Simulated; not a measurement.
# Work function of Pd(110): what the settings cost and change

How thick a slab and how much vacuum does the work function of Pd(110) need?

Program: an electronic-structure code. Level of theory: plane-wave DFT, PBE, built-in PAW. Results are calculated unless marked as measured.

The experiments to compare with:

“Anisotropic work function of elemental crystals” (2019, arxiv:1902.07811) quotes from earlier work for Pd (clean (110) face, a compiled value): work function (clean (110) face, a compiled value) 5.07 eV.

### Step 1. The starting structure

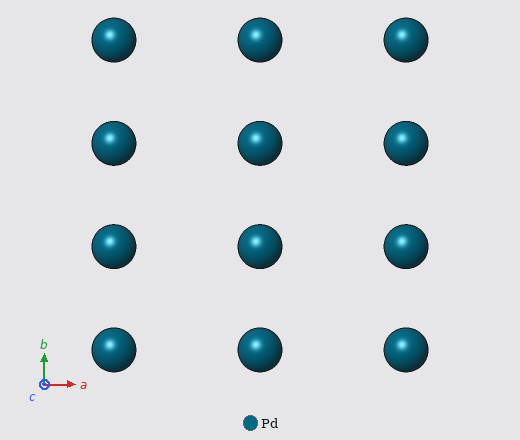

Start, viewed from above; palladium blue. 3×4×1 cells are drawn.

The cell holds 1 atom: 1 Pd. Its edges and angles: a = 3.890 Å, b = 2.751 Å, c = 18.000 Å, α = 90.0°, β = 90.0°, γ = 90.0°. Vacuum lies along c.

As a file:

```cif
data_structure
_symmetry_space_group_name_H-M 'P 1'
_symmetry_Int_Tables_number 1
_cell_length_a 3.8900
_cell_length_b 2.7506
_cell_length_c 18.0000
_cell_angle_alpha 90.000
_cell_angle_beta 90.000
_cell_angle_gamma 90.000
_cell_volume 192.60
loop_
_atom_site_label
_atom_site_type_symbol
_atom_site_fract_x
_atom_site_fract_y
_atom_site_fract_z
_atom_site_occupancy
Pd1 Pd 0.50000 0.50000 0.50000 1
```

### Step 2. Run, setting 1 layer

A work function rests on the faint tail of the density, so the SCF threshold is tight. The slab grows from one layer, at fixed mesh and 18 Å of vacuum; then the vacuum is varied on one slab.

input.yaml

```yaml
crystal:
  lattice:
    - [3.89, 0.0, 0.0]
    - [0.0, 2.7506453788, 0.0]
    - [0.0, 0.0, 18.0]
  atoms:
    - { symbol: Pd, position: [0.5, 0.5, 0.5] }
kpoints:
  mp_grid: { grid: [11, 15, 1] }
hamiltonian:
  xc: pbe
scf:
  occupations: { method: fermi_dirac, width: 0.1 }
  convergence: { dr2_threshold: 1.0e-09 }
efield:
  axis: 3
  dipole_correction: true
  ramp_position: 0.97
  ramp_width: 0.06
output:
  write_potential: true
  write_density: true
  volumetric_format: npy
  elf: true
```

The run is started by

```
> dft run input.yaml --threads 2 --pin off --max-ram 3072MiB --backend cpu --events-out ev --progress --plain --runs-dir out
```

Numbers of over 12 decimals in the logs are rounded to 6 here.

Output:

```text
Engine: dft, aarch64-unknown-linux-gnu
Pseudopotentials: kind: paw
Pseudopotential: Pd, paw, valence charge 18, recommended cutoff 420 eV (normal), Pd.paw
Functional definition: PBE
  parameter kappa = 0.804
  parameter beta = 0.066725
  exchange = pbe_x(kappa = kappa, mu = beta*pi^2/3)
  correlation = pbe_c(beta = beta)
Crystal: 1 atoms, lattice volume = 192.600 Å³
Basis set: ecut = 420 eV, 3777 PW (Γ)
Bands: 13, of which v1, the nominal top of the filled ones, is band 9 counted from 1 (8 counted from 0)
Symmetry: 4 space group operations
k-points: 48 of 165
Non-local potential: Pd, projectors of the file, l = 0: 2, l = 1: 2, l = 2: 2, l = 3: 1
PAW form: soft (Blöchl's): semilocal exchange-correlation on the pseudo side does not see the compensation charge
PAW one-centre angular grid: Pd, 590 points (default); XC on 64 Gauss nodes
Initial density: superposition of atomic densities (neutral atoms: chi_scale 0, normalization atom), corrected by the library's trained network
Initial wavefunctions: pseudopotential atomic-orbital guess
Functional: x = pbe(κ = 0.804, μ = 0.219515), c = pbe(β = 0.066725)
SCF iter   1: F=—  HF=-6970.477068 eV  |F-HF|=—  |Δ(HF+E_count)|=         —  Δρ=2.63e-3  dr2=5.68e-3  ethr=1.77e-3  p=0.000 e·Å  D=4.58e-16 V/Å  ΔV_dip=-0.00 eV  dr2_dipole=8.02e-14  V_vac-E_F(+/−)=5.24/5.24 eV  ⟨swp⟩=5.4  Hψ=3636  notcnv=0
efield: sawtooth ramp at fractional position 0.9700 (set: `efield.ramp_position`, or a place that a band, a saddle search or an elastic batch's reference lends), width 0.0600; the density the first Hamiltonian is built on has a dipole p = 0.000 e·Å; the dipole correction subtracts the counter field D = 4.58e-16 V/Å, which shifts the + side's vacuum level by -0.00 eV against the − side's; the planar-averaged density in the ramp window peaks in size at 3.7e-6 e/Å³
preconditioner: auto → LDOS  [metal: Δε(μ)=0.013 eV  Ē_g=6.132 eV  σ=0.100 eV  W_gap=0.03  n_scr=20 (ndim 8)  ℏωp=8.5 eV  f_vac=0.772  D(μ)=3.25/eV (n_scr^D=16)  β→1.0]
SCF iter   2: F=—  HF=-6970.476847 eV  |F-HF|=—  |Δ(HF+E_count)|=   2.21e-4  Δρ=1.36e-3  dr2=1.41e-3  ethr=3.15e-5  p=-0.000 e·Å  D=-2.05e-7 V/Å  ΔV_dip=0.00 eV  dr2_dipole=1.48e-13  V_vac-E_F(+/−)=5.28/5.28 eV  ⟨swp⟩=2.1  Hψ=1571  notcnv=0
SCF iter   3: F=—  HF=-6970.476770 eV  |F-HF|=—  |Δ(HF+E_count)|=   7.63e-5  Δρ=7.08e-4  dr2=4.68e-4  ethr=7.86e-6  p=-0.000 e·Å  D=-4.84e-8 V/Å  ΔV_dip=0.00 eV  dr2_dipole=1.12e-14  V_vac-E_F(+/−)=5.28/5.28 eV  ⟨swp⟩=2.6  Hψ=1152  notcnv=0
SCF iter   4: F=—  HF=-6970.476702 eV  |F-HF|=—  |Δ(HF+E_count)|=   6.87e-5  Δρ=1.85e-4  dr2=6.49e-5  ethr=2.60e-6  p=-0.000 e·Å  D=-2.20e-8 V/Å  ΔV_dip=0.00 eV  dr2_dipole=1.03e-14  V_vac-E_F(+/−)=5.28/5.28 eV  ⟨swp⟩=1.0  Hψ=624  notcnv=0
SCF iter   5: F=—  HF=-6970.476697 eV  |F-HF|=—  |Δ(HF+E_count)|=   5.11e-6  Δρ=3.96e-5  dr2=1.96e-6  ethr=3.60e-7  p=-0.000 e·Å  D=-2.52e-8 V/Å  ΔV_dip=0.00 eV  dr2_dipole=5.48e-15  V_vac-E_F(+/−)=5.29/5.29 eV  ⟨swp⟩=2.3  Hψ=879  notcnv=0
SCF iter   6: F=—  HF=-6970.476697 eV  |F-HF|=—  |Δ(HF+E_count)|=   4.97e-7  Δρ=1.84e-5  dr2=8.69e-7  ethr=1.09e-8  p=0.000 e·Å  D=1.83e-8 V/Å  ΔV_dip=-0.00 eV  dr2_dipole=4.94e-15  V_vac-E_F(+/−)=5.29/5.29 eV  ⟨swp⟩=2.8  Hψ=1155  notcnv=0
SCF iter   7: F=—  HF=-6970.476697 eV  |F-HF|=—  |Δ(HF+E_count)|=   6.46e-8  Δρ=2.65e-6  dr2=9.16e-9  ethr=4.83e-9  p=0.000 e·Å  D=1.08e-9 V/Å  ΔV_dip=-0.00 eV  dr2_dipole=4.96e-18  V_vac-E_F(+/−)=5.29/5.29 eV  ⟨swp⟩=2.3  Hψ=814  notcnv=0
SCF iter   8: F=-6970.476697 eV  HF=-6970.476697 eV  |F-HF|=7.44e-10  |Δ(HF+E_count)|=   3.49e-8  Δρ=6.78e-7  dr2=6.99e-10  ethr=5.56e-12  p=0.000 e·Å  D=1.94e-9 V/Å  ΔV_dip=-0.00 eV  dr2_dipole=2.18e-16  V_vac-E_F(+/−)=5.29/5.29 eV  ⟨swp⟩=5.5  Hψ=2170  notcnv=0
SCF 1 converged in 8 iterations: F = -6970.476697 eV  dr2 = 6.99e-10
  greatest PAW one-centre occupation: 1.000 electrons in one spin orbital (limit 2), on the Pd atom at site 0 (counted from 0), in its partial waves of l = 0
WARN: The output density's exchange-correlation potential varies sharply where the density is thin. Do not read a vacuum level from v_tot or v_xc, or from such a field of the output density. On a cell that repeats whose density bears no net charge and no dipole along the vacuum's axis use v_es (v_loc + v_h of the components); under efield.dipole_correction with no amplitude use v_es + v_field, which holds any externa [...]
SCF converged after 8 iterations
Free energy (F): -6970.476697 eV
Harris-Foulkes:  -6970.476697 eV  (|F-HF|=7.44e-10)
Internal energy: -6970.371990 eV  (E = F + TS)
E sigma→0 (E₀):  -6970.424344 eV
Entropy (-TS):   -0.104707 eV (-104.707 meV/atom)
Fermi energy:    -3.343843 eV
Dipole field:    D = -0.000000 V/Å  (p = -0.000000 e·Å, saw-weighted, corrected)
Work function:   Φ+ = 5.2921 eV   Φ− = 5.2921 eV
Levels:          The Fermi level and band energies are counted from a zero that moves with the ramp; work functions are not
--- Per-component energies (eV) ---
  E_band       = -525.573002
  E_kinetic    = 513.651685
  E_local      = -9621.215266  (includes V_loc(G=0)·N_el)
  E_nonlocal   = 220.770081
  E_hartree    = 4450.231171
  E_xc         = -164.840666
  E_vxc        = -206.144834  (∫ρ·V_xc dr)
  E_paw        = -3752.710221  (= ΣΔE_a)
  E_vpaw       = -333.096134  (= ΣTr[D̂ρ^β])
  E_aug_tail   = 0.000210  (compensation charges beyond the density's cutoff)
  E_efield     = 0.000000  (sawtooth field / dipole correction)
  E_vefield    = 0.000000  (∫n·V_field dr)
  E_ewald      = 1383.741016
  E_smearing   = -0.104707  (= −TS)
  E_closure    = -0.000000  (closes the sum)
  Σ components = -6970.476697   (vs F -6970.476697, Δ=0.00e0)
--- Band table (eV; the first three rows and the last of 48) ---
  k-point 0: bands = [... 5 lower, -4.7301, -4.0177, -4.0040, -3.3372, -3.3334, -0.4772, 1.7035, 2.3948]
  k-point 1: bands = [... 5 lower, -4.6933, -4.0051, -3.9679, -3.4510, -3.4265, -0.3326, 1.7900, 2.4900]
  k-point 2: bands = [... 5 lower, -4.5893, -3.9696, -3.8526, -3.7448, -3.6658, 0.0568, 2.0496, 2.7729]
  k-point 47: bands = [... 5 lower, -5.0611, -3.8895, -3.7037, -3.1380, 1.5586, 3.4780, 4.6250, 5.8749]
```

Elapsed: 20 s, on 2 threads of Arm Neoverse N1, shared host; peak memory 0.48 GiB; 33 s of CPU time.

The column dr2 measures how far the density is from self-consistency, as an energy; F and HF (Harris–Foulkes) agree once it is small.

This step gave:

```yaml
energy_at_zero_smearing: -6970.4243 eV
work_function_upper_face: 5.292 eV
```

Running mean over 1.375 Å of the planar mean; the ramp of the sawtooth is left out. Table of electron's electrostatic potential energy less the Fermi level by z:

```
z (Å)  electron's electrostatic potential energy less the Fermi level (eV)
  3.0                                                                 5.29
  3.5                                                                 5.29
  4.0                                                                 5.29
  4.5                                                                 5.29
  5.0                                                                 5.29
  5.5                                                                 5.29
  6.0                                                                 5.27
  6.5                                                                 5.22
  7.0                                                                 5.02
  7.5                                                                 4.24
  8.0                                                                 1.34
  8.5                                                                -3.38
  9.0                                                                -5.84
  9.5                                                                -3.38
 10.0                                                                 1.34
 10.5                                                                 4.24
 11.0                                                                 5.02
 11.5                                                                 5.22
 12.0                                                                 5.27
 12.5                                                                 5.29
 13.0                                                                 5.29
 13.5                                                                 5.29
 14.0                                                                 5.29
 14.5                                                                 5.29
 15.0                                                                 5.29
```

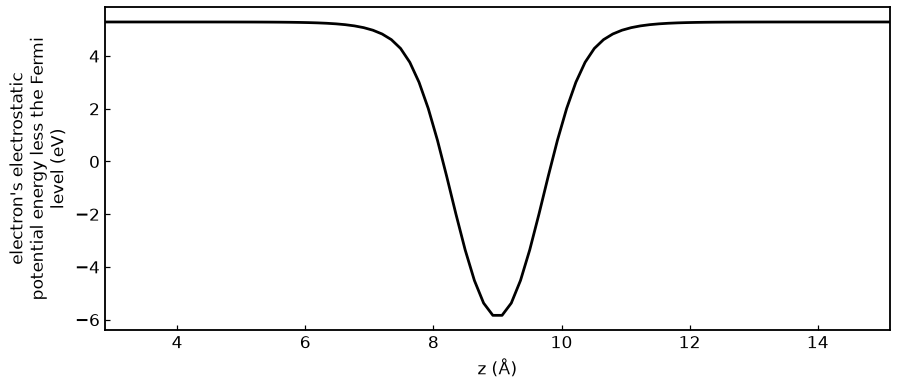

Electron's electrostatic potential energy less the Fermi level, plotted against z.

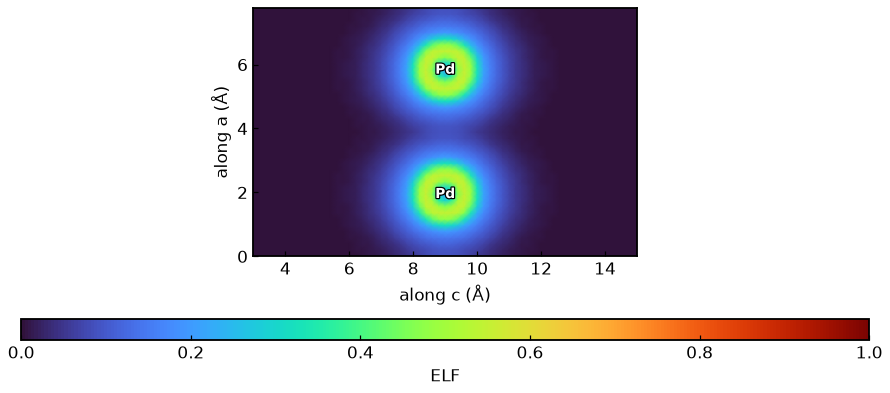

ELF in the ca plane at fractional y = 0.500, with atoms of Pd within 0.2 Å of it. It is the smooth field of the valence electrons, not physical close to the nuclei. The far vacuum is left out of the map.

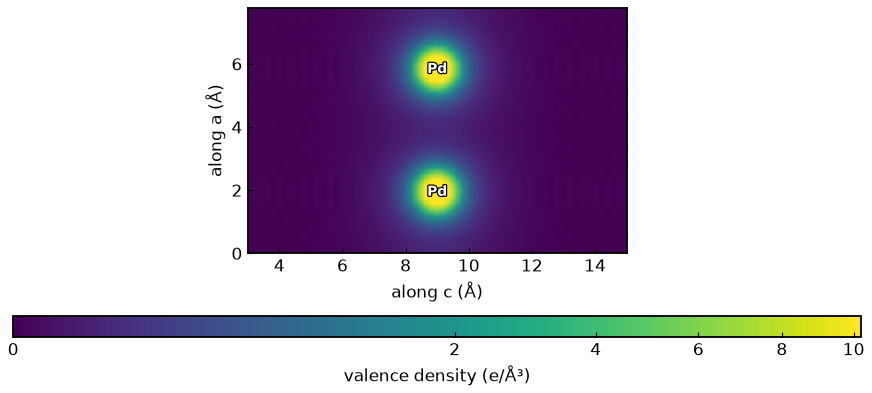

Valence density in the ca plane at fractional y = 0.500, with atoms of Pd within 0.2 Å of it. It is the smooth field of the valence electrons, not physical close to the nuclei. The colour scale is stretched toward low values. The far vacuum is left out of the map.

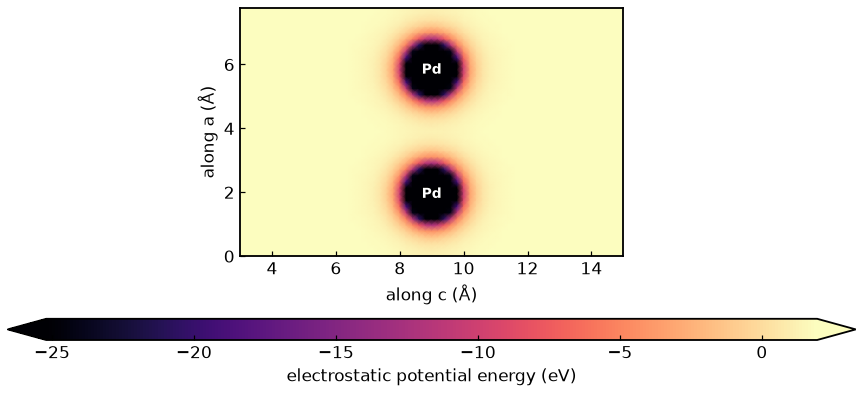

Electrostatic potential energy in the ca plane at fractional y = 0.500, with atoms of Pd within 0.2 Å of it. With pseudopotentials it is smooth inside the atoms' cores, unlike the true potential. The far vacuum is left out of the map.

The work function is 5.292 eV.

### Step 3. Slab, 2 atoms

System of this step: Pd(110). The cell holds 2 atoms: 2 Pd. Its edges and angles: a = 3.890 Å, b = 2.751 Å, c = 19.375 Å, α = 90.0°, β = 90.0°, γ = 90.0°. Vacuum lies along c.

input.yaml, the sections that differ from step 2:

```yaml
crystal:
  lattice:
    - [3.89, 0.0, 0.0]
    - [0.0, 2.7506453788, 0.0]
    - [0.0, 0.0, 19.3753226894]
  atoms:
    - { symbol: Pd, position: [0.5, 0.5, 0.4645083927] }
    - { symbol: Pd, position: [0.0, 0.0, 0.5354916073] }
output:
  write_potential: true
  write_density: true
  volumetric_format: npy
# kpoints, hamiltonian, scf, efield: as in step 2
```

Output:

```text
[...]
Crystal: 2 atoms, lattice volume = 207.316 Å³
Basis set: ecut = 420 eV, 4073 PW (Γ)
Bands: 22, of which v1, the nominal top of the filled ones, is band 18 counted from 1 (17 counted from 0)
Symmetry: 4 space group operations
k-points: 48 of 165
[...]
k-point 0: bands = [... 14 lower, -2.2622, -2.2586, -2.1105, -1.6989, -1.3102, -0.5792, 2.5640, 3.6739]
  k-point 1: bands = [... 14 lower, -2.3520, -2.2053, -2.1256, -1.6670, -1.3853, -0.4284, 2.6621, 3.7634]
  k-point 2: bands = [... 14 lower, -2.5350, -2.3915, -1.9102, -1.6271, -1.5577, -0.0422, 2.9473, 4.0288]
  k-point 47: bands = [... 14 lower, -2.4350, -2.3896, -1.3623, -1.3227, 2.3696, 2.7924, 6.0635, 6.4584]
[key lines of the parts left out:]
SCF converged after 8 iterations
Free energy (F): -13943.688050 eV
Fermi energy:    -1.445947 eV
Dipole field:    D = 0.000004 V/Å  (p = 0.000004 e·Å, saw-weighted, corrected)
Work function:   Φ+ = 4.9557 eV   Φ− = 4.9558 eV
```

Run time: 26 s. Hardware: 2 threads; peak memory 0.5 GiB.

The work function is 4.956 eV, -0.336 eV from the run “1 layer”, at 1.3 times its CPU time.

### Step 4. Run, 3 atoms

System of this step: Pd(110). The cell holds 3 atoms: 3 Pd. Cell: a = 3.890 Å, b = 2.751 Å, c = 20.751 Å, α = 90.0°, β = 90.0°, γ = 90.0°. Vacuum lies along c.

input.yaml, the sections that differ from step 3:

```yaml
crystal:
  lattice:
    - [3.89, 0.0, 0.0]
    - [0.0, 2.7506453788, 0.0]
    - [0.0, 0.0, 20.7506453788]
  atoms:
    - { symbol: Pd, position: [0.0, 0.0, 0.4337214499] }
    - { symbol: Pd, position: [0.5, 0.5, 0.5] }
    - { symbol: Pd, position: [0.0, 0.0, 0.5662785501] }
# kpoints, hamiltonian, scf, efield, output: as in step 3
```

Output:

```text
[...]
Crystal: 3 atoms, lattice volume = 222.032 Å³
Basis set: ecut = 420 eV, 4357 PW (Γ)
Bands: 33, of which v1, the nominal top of the filled ones, is band 27 counted from 1 (26 counted from 0)
Symmetry: 4 space group operations
k-points: 48 of 165
[...]
k-point 1: bands = [... 23 lower, -0.7631, -0.5998, -0.2049, -0.1768, 0.1073, 0.2394, 2.5233, 4.7251, ... 2 higher]
  k-point 2: bands = [... 23 lower, -0.9043, -0.4625, -0.3188, 0.0210, 0.0212, 0.3036, 2.8506, 4.9829, ... 2 higher]
  k-point 47: bands = [... 23 lower, -0.4917, 0.1520, 0.1851, 0.2143, 2.9931, 3.6151, 6.4057, 7.6277, ... 2 higher]
[key lines of the parts left out:]
SCF converged after 11 iterations
Free energy (F): -20916.497084 eV
Fermi energy:    0.142069 eV
Dipole field:    D = 0.000000 V/Å  (p = 0.000000 e·Å, saw-weighted, corrected)
Work function:   Φ+ = 4.7460 eV   Φ− = 4.7460 eV
```

It took 44 s on 2 threads; peak memory 0.62 GiB; 75 s of CPU time.

The work function is 4.746 eV, -0.210 eV from the run “2 layers”, at 1.7 times its CPU time.

### Step 5. Run, 4 atoms

System of this step: Pd(110). The cell holds 4 atoms: 4 Pd. Its edges and angles: a = 3.890 Å, b = 2.751 Å, c = 22.126 Å, α = 90.0°, β = 90.0°, γ = 90.0°. Vacuum lies along c.

input.yaml, the sections that differ from step 4:

```yaml
crystal:
  lattice:
    - [3.89, 0.0, 0.0]
    - [0.0, 2.7506453788, 0.0]
    - [0.0, 0.0, 22.1259680682]
  atoms:
    - { symbol: Pd, position: [0.5, 0.5, 0.4067618634] }
    - { symbol: Pd, position: [0.0, 0.0, 0.4689206211] }
    - { symbol: Pd, position: [0.5, 0.5, 0.5310793789] }
    - { symbol: Pd, position: [0.0, 0.0, 0.5932381366] }
# kpoints, hamiltonian, scf, efield, output: as in step 4
```

Output:

```text
[...]
Crystal: 4 atoms, lattice volume = 236.748 Å³
Basis set: ecut = 420 eV, 4661 PW (Γ)
Bands: 44, of which v1, the nominal top of the filled ones, is band 36 counted from 1 (35 counted from 0)
Symmetry: 4 space group operations
k-points: 48 of 165
[...]
k-point 0: bands = [... 32 lower, 0.5719, 0.8610, 0.8686, 0.9186, 1.0878, 1.4602, 2.3648, 4.8529, ... 4 higher]
  k-point 1: bands = [... 32 lower, 0.4337, 0.6356, 0.9520, 1.0202, 1.1436, 1.3432, 2.4679, 4.9516, ... 4 higher]
  k-point 2: bands = [... 32 lower, 0.3388, 0.4593, 0.8563, 1.0759, 1.1315, 1.3293, 2.7606, 5.2357, ... 4 higher]
  k-point 47: bands = [... 32 lower, 1.1832, 1.2577, 1.3107, 1.3119, 3.7246, 4.1459, 6.8305, 7.3427, ... 4 higher]
[key lines of the parts left out:]
SCF converged after 11 iterations
Free energy (F): -27889.332005 eV
Fermi energy:    1.242548 eV
Dipole field:    D = 0.000003 V/Å  (p = 0.000003 e·Å, saw-weighted, corrected)
Work function:   Φ+ = 4.9136 eV   Φ− = 4.9136 eV
```

It took 66 s on 2 threads; peak memory 0.74 GiB; 1.9 min of CPU time.

The work function is 4.914 eV, +0.168 eV from the run “3 layers”, at 1.5 times its CPU time.

### Step 6. Slab, 5 atoms

System of this step: Pd(110). The cell holds 5 atoms: 5 Pd. Its edges and angles: a = 3.890 Å, b = 2.751 Å, c = 23.501 Å, α = 90.0°, β = 90.0°, γ = 90.0°. Vacuum lies along c.

input.yaml, the sections that differ from step 5:

```yaml
crystal:
  lattice:
    - [3.89, 0.0, 0.0]
    - [0.0, 2.7506453788, 0.0]
    - [0.0, 0.0, 23.5012907576]
  atoms:
    - { symbol: Pd, position: [0.0, 0.0, 0.3829576891] }
    - { symbol: Pd, position: [0.5, 0.5, 0.4414788446] }
    - { symbol: Pd, position: [0.0, 0.0, 0.5] }
    - { symbol: Pd, position: [0.5, 0.5, 0.5585211554] }
    - { symbol: Pd, position: [0.0, 0.0, 0.6170423109] }
# kpoints, hamiltonian, scf, efield, output: as in step 5
```

Output:

```text
[...]
Crystal: 5 atoms, lattice volume = 251.464 Å³
Basis set: ecut = 420 eV, 4931 PW (Γ)
Bands: 54, of which v1, the nominal top of the filled ones, is band 45 counted from 1 (44 counted from 0)
Symmetry: 4 space group operations
k-points: 48 of 165
[...]
k-point 0: bands = [... 41 lower, 1.7911, 1.8364, 2.1855, 2.3102, 2.3325, 2.6947, 2.7655, 4.7395, ... 5 higher]
  k-point 1: bands = [... 41 lower, 1.7983, 1.8370, 2.0012, 2.2504, 2.4992, 2.5622, 2.8419, 4.8372, ... 5 higher]
  k-point 2: bands = [... 41 lower, 1.7789, 1.8503, 1.8538, 2.1481, 2.3661, 2.6449, 3.0476, 5.1201, ... 5 higher]
  k-point 47: bands = [... 41 lower, 2.4320, 2.4419, 2.5353, 2.5658, 4.5770, 5.0642, 7.0835, 7.8261, ... 5 higher]
[key lines of the parts left out:]
SCF converged after 12 iterations
Free energy (F): -34862.248553 eV
Fermi energy:    2.468423 eV
Dipole field:    D = -0.000000 V/Å  (p = -0.000000 e·Å, saw-weighted, corrected)
Work function:   Φ+ = 4.7190 eV   Φ− = 4.7190 eV
```

Elapsed: 93 s, on 2 threads; peak memory 0.87 GiB.

The work function is 4.719 eV, -0.195 eV from the run “4 layers”, at 1.4 times its CPU time.

### Step 7. Slab, 6 atoms

System of this step: Pd(110). The cell holds 6 atoms: 6 Pd. Its edges and angles: a = 3.890 Å, b = 2.751 Å, c = 24.877 Å, α = 90.0°, β = 90.0°, γ = 90.0°. Vacuum lies along c.

input.yaml, the sections that differ from step 6:

```yaml
crystal:
  lattice:
    - [3.89, 0.0, 0.0]
    - [0.0, 2.7506453788, 0.0]
    - [0.0, 0.0, 24.876613447]
  atoms:
    - { symbol: Pd, position: [0.5, 0.5, 0.361785579] }
    - { symbol: Pd, position: [0.0, 0.0, 0.4170713474] }
    - { symbol: Pd, position: [0.5, 0.5, 0.4723571158] }
    - { symbol: Pd, position: [0.0, 0.0, 0.5276428842] }
    - { symbol: Pd, position: [0.5, 0.5, 0.5829286526] }
    - { symbol: Pd, position: [0.0, 0.0, 0.638214421] }
# kpoints, hamiltonian, scf, efield, output: as in step 6
```

Output:

```text
[...]
Crystal: 6 atoms, lattice volume = 266.180 Å³
Basis set: ecut = 420 eV, 5211 PW (Γ)
Bands: 65, of which v1, the nominal top of the filled ones, is band 54 counted from 1 (53 counted from 0)
Symmetry: 4 space group operations
k-points: 48 of 165
[...]
k-point 0: bands = [... 50 lower, 2.7637, 2.8643, 3.1875, 3.2356, 3.2736, 3.3613, 3.6161, 4.6972, ... 7 higher]
  k-point 1: bands = [... 50 lower, 2.8504, 2.8768, 3.0208, 3.1373, 3.3489, 3.4736, 3.4984, 4.7823, ... 7 higher]
  k-point 2: bands = [... 50 lower, 2.8462, 2.9074, 2.9204, 2.9416, 3.3332, 3.4776, 3.6055, 5.0298, ... 7 higher]
  k-point 47: bands = [... 50 lower, 3.3537, 3.3631, 3.4746, 3.4903, 5.2881, 5.7207, 7.4969, 7.9281, ... 7 higher]
[key lines of the parts left out:]
SCF converged after 12 iterations
Free energy (F): -41835.089227 eV
Fermi energy:    3.381493 eV
Dipole field:    D = -0.000003 V/Å  (p = -0.000004 e·Å, saw-weighted, corrected)
Work function:   Φ+ = 4.8033 eV   Φ− = 4.8033 eV
```

The job ended after 2.1 min (2 threads; peak memory 1 GiB).

The work function is 4.803 eV, +0.084 eV from the run “5 layers”, at 1.4 times its CPU time.

(Part 1 of 2 ends here.)

[Logs are printed without paths, hosts, clocks, repeated set-up lines and the standing remarks that a program may print on its own settings, such as how far it seeks lower states.]

[Hosts, paths, dates, database ids (printed as entryN), source tags and the programs' standing remarks are cut or masked in the printed files.]

[Maps of the electrostatic potential energy from the program leave out the sawtooth potential of an applied field or a dipole correction, so their vacuum need not be flat; planar profiles and work functions include it.]
